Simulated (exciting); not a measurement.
Consider RbScS2, space group R-3m.

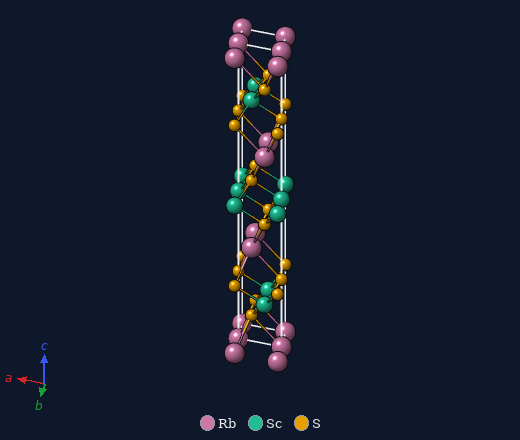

The structure (rubidium pink, scandium teal, sulfur orange). Bonds to atoms that aren't drawn are left out. 1×2×1 conventional cells are drawn. Some periodic images of atoms are drawn too.

```xyz
4
Lattice="1.9149 1.1056 7.5520 -1.9149 1.1056 7.5520 0.0000 -2.2112 7.5520" Properties=species:S:1:pos:R:3 pbc="T T T"
Rb    0.0000    0.0000    0.0000
Sc    0.0000    0.0000   11.3280
S     0.0000    0.0000   17.4879
S     0.0000    0.0000    5.1681
```

Absorber: atom 3, with 3 Sc at 2.61 Å and 3 Rb at 3.25 Å (distorted octahedral, site symmetry 3m). Method: exciting, all-electron LAPW+lo, PBEsol, exchange and screened direct term (singlet BSE), 3×3×3 shifted k points, 43 conduction bands, |G+q| up to 3 bohr⁻¹, full RPA screening with nempty = 73, Lorentzian half width 0.45 eV.

Q: Predict the S K near-edge structure at this level.

Bound core exciton? Yes on this mesh: the first bright state (over 5 % of the brightest) lies at -0.89 eV from the Kohn–Sham onset. Maxima (height): 1.2 eV (1.00), 5.0 eV (1.00), 12.5 eV (0.33) and 16.6 eV (0.46).

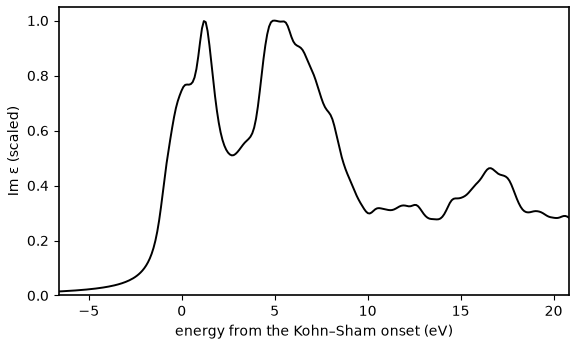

Energy from the Kohn–Sham onset, core level to the lowest empty state found on the meshes used; Im ε in relative units.

With 27 k points the binding energies are rough, and fine structure above the first lines is partly noise of the mesh. The kernel cutoff is low for a compact core orbital, so the effect of exchange is a lower bound. The zero comes from the shifted mesh, which comes near the band minimum without meeting it. The Kohn–Sham onset, 2395 eV, is no photon energy (tabulated edge of the element: 2472 eV): the scale needs a rigid shift. Bands and screening come from semilocal DFT, whose small gap overscreens. Vibrations and energy-dependent lifetimes are left out. The structure is a published determination, not relaxed.

Measured cost of this study's runs, whether or not they are used above (exciting, PBEsol, LAPW, RbScS2, 4 atoms, k-mesh 3×3×3), all on 2 MPI ranks of Arm Neoverse V2, shared host:

| run | empty bands | runs | wall time |
| --- | --- | --- | --- |
| SCF | – | 2 | 33 to 34 s each |
| core-level BSE | 43 | 1 | 22 min |

Each time is that of one step. Some steps read the files of earlier runs, which need not all be listed here.

[Banner, clock and machine lines of the logs are left out without a mark of their own.]

[Logs are printed without paths, hosts, clocks, repeated set-up lines and the standing remarks that a program may print on its own settings, such as how far it seeks lower states.]

[Hosts, paths, dates, database ids (printed as entryN), source tags and the programs' standing remarks are cut or masked in the printed files.]
